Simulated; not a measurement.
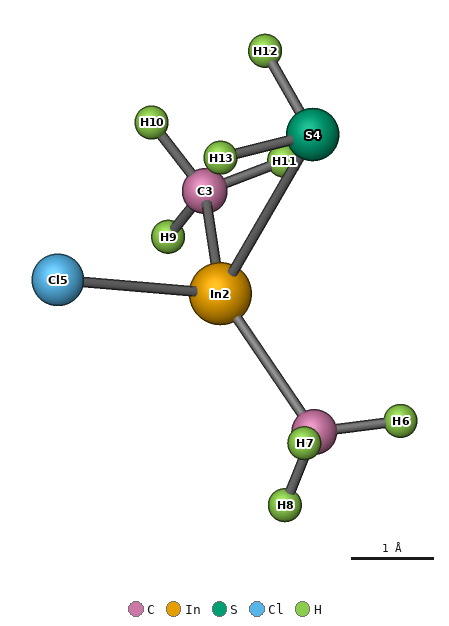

The starting structure (ball-and-stick view, seen at an oblique angle; atoms are numbered from 1 in the order of the input). Sticks mark near contacts. Bond lengths as drawn: Cl–In 2.41 Å, C–H 1.09 Å, C–In 2.14 Å, H–S 1.34 to 1.35 Å and In–S 2.89 Å.

Molecular dynamics, with input and output: C2H8ClInS (part 1 of 2)

C2H8ClInS, SMILES [CH3][In-]([CH3])([SH2+])[Cl], computed with RKS PBE-d4/def2-SVP.

The geometry comes from this level: PBE0-D4/def2-TZVP. Figures and captions count atoms from 1; the log counts them from 0 in places.

Input:
```yaml
crystal:
  periodic: [false, false, false]
  atoms:
    - {symbol: C, position_ang: [-1.720253, 0.832523, -1.235408]}
    - {symbol: In, position_ang: [0.139869, 0.109191, -0.463401]}
    - {symbol: C, position_ang: [1.170796, -1.757906, -0.264017]}
    - {symbol: S, position_ang: [-0.357046, 0.606607, 2.339260]}
    - {symbol: Cl, position_ang: [1.720027, 1.928763, -0.318766]}
    - {symbol: H, position_ang: [-2.551768, 0.210085, -0.903048]}
    - {symbol: H, position_ang: [-1.872380, 1.856844, -0.895180]}
    - {symbol: H, position_ang: [-1.693968, 0.829047, -2.326211]}
    - {symbol: H, position_ang: [1.479170, -2.119663, -1.246149]}
    - {symbol: H, position_ang: [2.062638, -1.609162, 0.345020]}
    - {symbol: H, position_ang: [0.532541, -2.512203, 0.198176]}
    - {symbol: H, position_ang: [0.718911, -0.102421, 2.719398]}
    - {symbol: H, position_ang: [0.391763, 1.693595, 2.065125]}
basis:
  gaussian: {orbitals: def2-SVP}
hamiltonian: {xc: {name: PBE}, dispersion: d4}
md: {timestep: 0.5 fs, n_steps: 50, ensemble: nvt_langevin, temperature: 700, initial_velocities: maxwell_boltzmann, friction: 0.01, seed: 90}
```

Launched with:
```bash
dft run in.yaml --threads 4 --pin off --events-out ev --progress --plain --max-ram 11315MiB
```

The program's output:
```
Functional definition: PBE
  name "PBE"
  cite "Perdew, Burke & Ernzerhof, Phys. Rev. Lett. 77, 3865 (1996) doi:10.1103/PhysRevLett.77.3865"
  parent pbe
  parameter kappa = 0.804
  parameter beta = 0.06672455060314922
  exchange = pbe_x(kappa = kappa, mu = beta*pi^2/3)
  correlation = pbe_c(beta = beta)
1496 factors; their error is unknown
mean field evaluation 1: about -30699.5922 eV, gradient 8.0e1 eV
mean field evaluation 2: about -30674.2173 eV, gradient 1.1e2 eV
mean field evaluation 4: about -30715.7528 eV, gradient 7.7e0 eV
mean field evaluation 8: about -30715.9258 eV, gradient 1.3e-1 eV
mean field evaluation 16: about -30715.8715 eV, gradient 2.1e-4 eV
mean field -30715.87152929 eV, -1128.7874587358 hartree, gradient 2.9e-5 eV, S^2 0.000000; 0 other end points of the search recorded, 0 dependent functions left out
the calculation of the forces begins
reference -30715.87157934 eV, -1128.7874605754 hartree; 37, 37 occupied and 93, 93 virtual orbitals, 1496 factors
md step     0: t =     0.00 fs  T =   646.2 K  F+E_penalty+E_count = -30716.18347909 eV  E_kin = 1.085784 eV  (28 SCF iters)
these checks for a lower state are left out or cut short: starts, cluster_reference, orbital_swaps, neighbouring_geometries, increment
1496 factors; their error is unknown
mean field -30715.86197222 eV, -1128.7871075201 hartree, gradient 1.8e-5 eV, S^2 0.000000; 0 other end points of the search recorded, 0 dependent functions left out
the calculation of the forces begins
reference -30715.86202224 eV, -1128.7871093584 hartree; 37, 37 occupied and 93, 93 virtual orbitals, 1496 factors
md step     1: t =     0.50 fs  T =   618.3 K  F+E_penalty+E_count = -30716.17436110 eV  E_kin = 1.038896 eV  (28 SCF iters, 3 dispersion substeps)
[... from here on the SCF iterations and repeated set-up lines of each step are left out, up to the last step ...]
md step     2: t =     1.00 fs  T =   590.2 K  F+E_penalty+E_count = -30716.12403826 eV  E_kin = 0.991699 eV  (29 SCF iters, 3 dispersion substeps)
md step     3: t =     1.50 fs  T =   563.3 K  F+E_penalty+E_count = -30716.04391050 eV  E_kin = 0.946522 eV  (30 SCF iters, 3 dispersion substeps)
md step     4: t =     2.00 fs  T =   493.4 K  F+E_penalty+E_count = -30715.95308397 eV  E_kin = 0.829112 eV  (29 SCF iters, 3 dispersion substeps)
md step     5: t =     2.50 fs  T =   438.4 K  F+E_penalty+E_count = -30715.87519488 eV  E_kin = 0.736722 eV  (29 SCF iters, 3 dispersion substeps)
md step     6: t =     3.00 fs  T =   407.1 K  F+E_penalty+E_count = -30715.83364979 eV  E_kin = 0.684136 eV  (29 SCF iters, 3 dispersion substeps)
md step     7: t =     3.50 fs  T =   386.0 K  F+E_penalty+E_count = -30715.82793243 eV  E_kin = 0.648695 eV  (30 SCF iters, 3 dispersion substeps)
md step     8: t =     4.00 fs  T =   389.9 K  F+E_penalty+E_count = -30715.84940428 eV  E_kin = 0.655158 eV  (29 SCF iters, 3 dispersion substeps)
md step     9: t =     4.50 fs  T =   406.2 K  F+E_penalty+E_count = -30715.88934812 eV  E_kin = 0.682578 eV  (29 SCF iters, 3 dispersion substeps)
md step    10: t =     5.00 fs  T =   432.4 K  F+E_penalty+E_count = -30715.93494380 eV  E_kin = 0.726563 eV  (29 SCF iters, 3 dispersion substeps)
md step    11: t =     5.50 fs  T =   502.5 K  F+E_penalty+E_count = -30715.97400644 eV  E_kin = 0.844409 eV  (29 SCF iters, 3 dispersion substeps)
md step    12: t =     6.00 fs  T =   514.9 K  F+E_penalty+E_count = -30715.99510645 eV  E_kin = 0.865150 eV  (29 SCF iters, 3 dispersion substeps)
md step    13: t =     6.50 fs  T =   493.3 K  F+E_penalty+E_count = -30715.98867886 eV  E_kin = 0.828877 eV  (29 SCF iters, 3 dispersion substeps)
md step    14: t =     7.00 fs  T =   442.8 K  F+E_penalty+E_count = -30715.95496841 eV  E_kin = 0.744017 eV  (29 SCF iters, 3 dispersion substeps)
md step    15: t =     7.50 fs  T =   433.9 K  F+E_penalty+E_count = -30715.90229718 eV  E_kin = 0.729081 eV  (29 SCF iters, 3 dispersion substeps)
md step    16: t =     8.00 fs  T =   378.2 K  F+E_penalty+E_count = -30715.84285808 eV  E_kin = 0.635444 eV  (29 SCF iters, 3 dispersion substeps)
md step    17: t =     8.50 fs  T =   365.2 K  F+E_penalty+E_count = -30715.79156949 eV  E_kin = 0.613639 eV  (29 SCF iters, 3 dispersion substeps)
md step    18: t =     9.00 fs  T =   367.1 K  F+E_penalty+E_count = -30715.76014440 eV  E_kin = 0.616887 eV  (29 SCF iters, 3 dispersion substeps)
md step    19: t =     9.50 fs  T =   355.6 K  F+E_penalty+E_count = -30715.76113240 eV  E_kin = 0.597463 eV  (30 SCF iters, 3 dispersion substeps)
md step    20: t =    10.00 fs  T =   380.0 K  F+E_penalty+E_count = -30715.79158772 eV  E_kin = 0.638538 eV  (29 SCF iters, 3 dispersion substeps)
md step    21: t =    10.50 fs  T =   381.0 K  F+E_penalty+E_count = -30715.83405506 eV  E_kin = 0.640289 eV  (29 SCF iters, 3 dispersion substeps)
md step    22: t =    11.00 fs  T =   422.8 K  F+E_penalty+E_count = -30715.86680382 eV  E_kin = 0.710431 eV  (29 SCF iters, 3 dispersion substeps)
md step    23: t =    11.50 fs  T =   412.6 K  F+E_penalty+E_count = -30715.87591372 eV  E_kin = 0.693283 eV  (30 SCF iters, 3 dispersion substeps)
md step    24: t =    12.00 fs  T =   447.1 K  F+E_penalty+E_count = -30715.85962240 eV  E_kin = 0.751297 eV  (30 SCF iters, 3 dispersion substeps)
md step    25: t =    12.50 fs  T =   450.2 K  F+E_penalty+E_count = -30715.82086943 eV  E_kin = 0.756535 eV  (30 SCF iters, 3 dispersion substeps)
md step    26: t =    13.00 fs  T =   392.9 K  F+E_penalty+E_count = -30715.77018654 eV  E_kin = 0.660292 eV  (30 SCF iters, 3 dispersion substeps)
md step    27: t =    13.50 fs  T =   378.5 K  F+E_penalty+E_count = -30715.72373235 eV  E_kin = 0.636037 eV  (30 SCF iters, 3 dispersion substeps)
md step    28: t =    14.00 fs  T =   372.8 K  F+E_penalty+E_count = -30715.68854201 eV  E_kin = 0.626400 eV  (30 SCF iters, 3 dispersion substeps)
md step    29: t =    14.50 fs  T =   389.3 K  F+E_penalty+E_count = -30715.66590691 eV  E_kin = 0.654138 eV  (30 SCF iters, 3 dispersion substeps)
md step    30: t =    15.00 fs  T =   388.6 K  F+E_penalty+E_count = -30715.65408949 eV  E_kin = 0.652992 eV  (30 SCF iters, 3 dispersion substeps)
md step    31: t =    15.50 fs  T =   397.5 K  F+E_penalty+E_count = -30715.64701310 eV  E_kin = 0.667902 eV  (30 SCF iters, 3 dispersion substeps)
md step    32: t =    16.00 fs  T =   388.4 K  F+E_penalty+E_count = -30715.64168307 eV  E_kin = 0.652656 eV  (30 SCF iters, 3 dispersion substeps)
md step    33: t =    16.50 fs  T =   367.9 K  F+E_penalty+E_count = -30715.63856266 eV  E_kin = 0.618160 eV  (29 SCF iters, 3 dispersion substeps)
md step    34: t =    17.00 fs  T =   418.4 K  F+E_penalty+E_count = -30715.63827736 eV  E_kin = 0.703002 eV  (30 SCF iters, 3 dispersion substeps)
md step    35: t =    17.50 fs  T =   423.4 K  F+E_penalty+E_count = -30715.63784335 eV  E_kin = 0.711429 eV  (30 SCF iters, 3 dispersion substeps)
md step    36: t =    18.00 fs  T =   422.6 K  F+E_penalty+E_count = -30715.63971763 eV  E_kin = 0.710147 eV  (30 SCF iters, 3 dispersion substeps)
md step    37: t =    18.50 fs  T =   431.8 K  F+E_penalty+E_count = -30715.64967327 eV  E_kin = 0.725663 eV  (30 SCF iters, 3 dispersion substeps)
md step    38: t =    19.00 fs  T =   429.7 K  F+E_penalty+E_count = -30715.66743856 eV  E_kin = 0.722101 eV  (29 SCF iters, 3 dispersion substeps)
md step    39: t =    19.50 fs  T =   477.3 K  F+E_penalty+E_count = -30715.69375555 eV  E_kin = 0.802082 eV  (29 SCF iters, 3 dispersion substeps)
md step    40: t =    20.00 fs  T =   493.4 K  F+E_penalty+E_count = -30715.72245714 eV  E_kin = 0.829161 eV  (29 SCF iters, 3 dispersion substeps)
md step    41: t =    20.50 fs  T =   497.3 K  F+E_penalty+E_count = -30715.74792527 eV  E_kin = 0.835676 eV  (30 SCF iters, 3 dispersion substeps)
md step    42: t =    21.00 fs  T =   527.9 K  F+E_penalty+E_count = -30715.76759040 eV  E_kin = 0.887053 eV  (30 SCF iters, 3 dispersion substeps)
md step    43: t =    21.50 fs  T =   550.4 K  F+E_penalty+E_count = -30715.77951993 eV  E_kin = 0.924862 eV  (30 SCF iters, 3 dispersion substeps)
md step    44: t =    22.00 fs  T =   543.7 K  F+E_penalty+E_count = -30715.78547185 eV  E_kin = 0.913577 eV  (30 SCF iters, 3 dispersion substeps)
md step    45: t =    22.50 fs  T =   518.2 K  F+E_penalty+E_count = -30715.78653405 eV  E_kin = 0.870785 eV  (30 SCF iters, 3 dispersion substeps)
md step    46: t =    23.00 fs  T =   521.0 K  F+E_penalty+E_count = -30715.78200126 eV  E_kin = 0.875456 eV  (30 SCF iters, 3 dispersion substeps)
md step    47: t =    23.50 fs  T =   520.5 K  F+E_penalty+E_count = -30715.78013344 eV  E_kin = 0.874591 eV  (30 SCF iters, 3 dispersion substeps)
md step    48: t =    24.00 fs  T =   505.0 K  F+E_penalty+E_count = -30715.78585034 eV  E_kin = 0.848571 eV  (29 SCF iters, 3 dispersion substeps)
md step    49: t =    24.50 fs  T =   539.1 K  F+E_penalty+E_count = -30715.80043439 eV  E_kin = 0.905852 eV  (30 SCF iters, 3 dispersion substeps)
these checks for a lower state are left out or cut short: starts, cluster_reference, orbital_swaps, neighbouring_geometries, increment
1496 factors; their error is unknown
mean field -30715.50857099 eV, -1128.7741202644 hartree, gradient 2.4e-5 eV, S^2 0.000000; 0 other end points of the search recorded, 0 dependent functions left out
the calculation of the forces begins
reference -30715.50861995 eV, -1128.7741220635 hartree; 37, 37 occupied and 93, 93 virtual orbitals, 1496 factors
1496 factors; their error is unknown
mean field evaluation 416: about -30675.7171 eV, gradient 1.1e2 eV
mean field -30715.50857099 eV, -1128.7741202644 hartree, gradient 2.4e-5 eV, S^2 0.000000; 1 other end points of the search recorded, 0 dependent functions left out
the calculation of the forces begins
reference -30715.50861995 eV, -1128.7741220635 hartree; 37, 37 occupied and 93, 93 virtual orbitals, 1496 factors
md step    50: t =    25.00 fs  T =   540.4 K  F+E_penalty+E_count = -30715.82272540 eV  E_kin = 0.908001 eV  (30 SCF iters, 3 dispersion substeps)
```

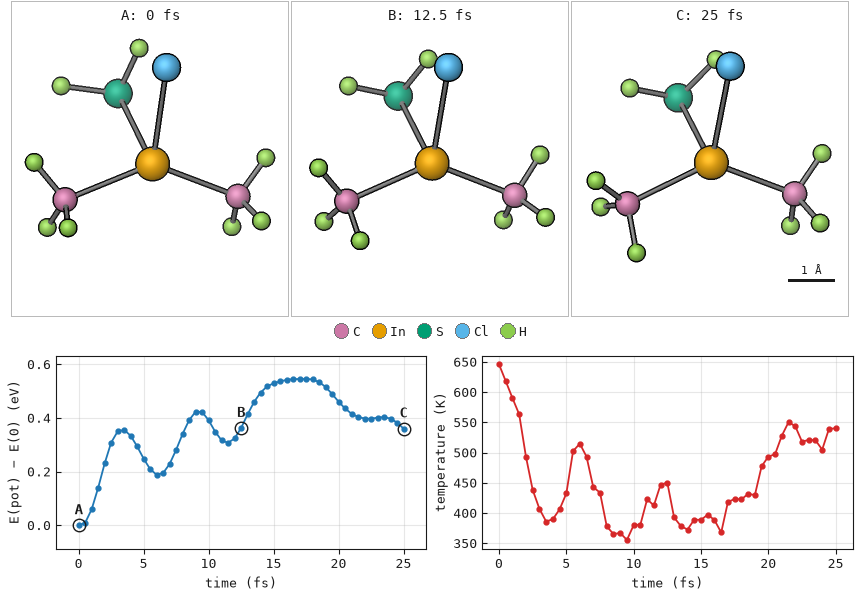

Frames of the molecular dynamics (ball-and-stick, seen at a tilt) above the curves, on which the letters mark them. The trajectory kept here has 51 frames over 25 fs. The temperature starts at 646 K, ranges from 356 to 646 K and averages 457 K over the second half. The potential energy ends 0.361 eV above its first value. After an unweighted best fit of the last frame on the first, the root-mean-square displacement is 0.33 Å, and H9 has moved furthest (0.60 Å).

```
Total energy: -30715.82277436 eV, -1128.7856670252 hartree
Atom 0 at    -1.656928     0.752880    -1.244499 Å, force    -1.304023    -0.112821    -0.392841 eV/Å
Atom 1 at     0.166856     0.108901    -0.447268 Å, force     0.592559     0.372318    -0.242719 eV/Å
Atom 2 at     1.121614    -1.759075    -0.277261 Å, force     0.816427    -1.449864    -1.500288 eV/Å
Atom 3 at    -0.561540     0.495270     2.293790 Å, force    -0.702442     1.562633    -0.663640 eV/Å
Atom 4 at     1.688534     2.067663    -0.368499 Å, force    -0.303856    -0.283953     0.202877 eV/Å
Atom 5 at    -2.521053     0.097614    -0.976009 Å, force     0.227916     0.256474     0.522795 eV/Å
Atom 6 at    -1.810077     1.794977    -0.908484 Å, force    -0.252322    -0.002381    -0.075640 eV/Å
Atom 7 at    -1.729953     0.702009    -2.342495 Å, force     0.488952     0.303618    -0.345375 eV/Å
Atom 8 at     0.857603    -2.401384    -1.222192 Å, force     0.389524     0.865095     1.424683 eV/Å
Atom 9 at     2.231951    -1.781490    -0.143777 Å, force    -0.274642     0.347387    -0.333144 eV/Å
Atom 10 at     0.759196    -2.274318     0.606938 Å, force    -0.598309    -0.476828     0.534085 eV/Å
Atom 11 at     0.659768     0.008750     2.432956 Å, force     1.105200    -0.251028     0.254033 eV/Å
Atom 12 at    -0.085773     1.742245     1.756454 Å, force    -0.184984    -1.130651     0.615174 eV/Å
Dipole moment:    -0.377597    -0.488478     0.376591 e Å
```

Trajectory as extended XYZ (Å, eV, eV/Å), 16 of the 51 frames kept, from step=0 to step=50:
```
13
Properties=species:S:1:pos:R:3:forces:R:3 step=0 time_fs=0.0 energy=-30716.18348 temperature=646.2
C    -1.7203    0.8325   -1.2354    0.1464  -0.0746   0.0854
In    0.1399    0.1092   -0.4634   -0.0959  -0.1057  -0.0493
C     1.1708   -1.7579   -0.2640   -0.1082   0.1602   0.0127
S    -0.3570    0.6066    2.3393   -0.7448  -0.1448   0.0744
Cl    1.7200    1.9288   -0.3188    0.2364   0.3013   0.0683
H    -2.5518    0.2101   -0.9030   -0.4223  -0.3277   0.1827
H    -1.8724    1.8568   -0.8952   -0.0762   0.5284   0.1826
H    -1.6940    0.8290   -2.3262    0.0372  -0.0078  -0.5615
H     1.4792   -2.1197   -1.2461    0.1545  -0.1660  -0.5160
H     2.0626   -1.6092    0.3450    0.4651   0.0778   0.3189
H     0.5325   -2.5122    0.1982   -0.3388  -0.3815   0.2444
H     0.7189   -0.1024    2.7194    0.4065  -0.2501   0.1321
H     0.3918    1.6936    2.0651    0.3401   0.3904  -0.1747
13
Properties=species:S:1:pos:R:3:forces:R:3 step=3 time_fs=1.5 energy=-30716.04391 temperature=563.3
C    -1.7044    0.8214   -1.2341   -0.9057  -0.3730   0.2963
In    0.1433    0.1096   -0.4614    0.0608  -0.1535  -0.0684
C     1.1649   -1.7563   -0.2650    1.4627   0.0646  -0.3236
S    -0.3656    0.6021    2.3375   -1.3012  -2.0693   0.6810
Cl    1.7137    1.9365   -0.3245    0.2370   0.2908   0.0773
H    -2.5383    0.1530   -0.8606    0.4643   0.5212  -0.2595
H    -1.8366    1.8492   -0.8483   -0.1499   0.0320  -0.0874
H    -1.7190    0.8234   -2.3384    0.0375   0.0452  -0.0650
H     1.4216   -2.1251   -1.3098   -0.0302   0.2115   0.8962
H     2.1098   -1.5951    0.3575   -0.7453  -0.1825  -0.7533
H     0.5534   -2.5011    0.2396   -0.4366  -0.4845   0.2254
H     0.7508   -0.0933    2.7054   -0.0947   0.0100  -0.0182
H     0.3371    1.6380    2.0551    1.4013   2.0875  -0.6007
```

Run time: a run of the calculation behind this (13 atoms in its input) took 83 s of wall time on 4 threads of Arm Neoverse V2. The host was shared, so the time is rough. The program was a development build.
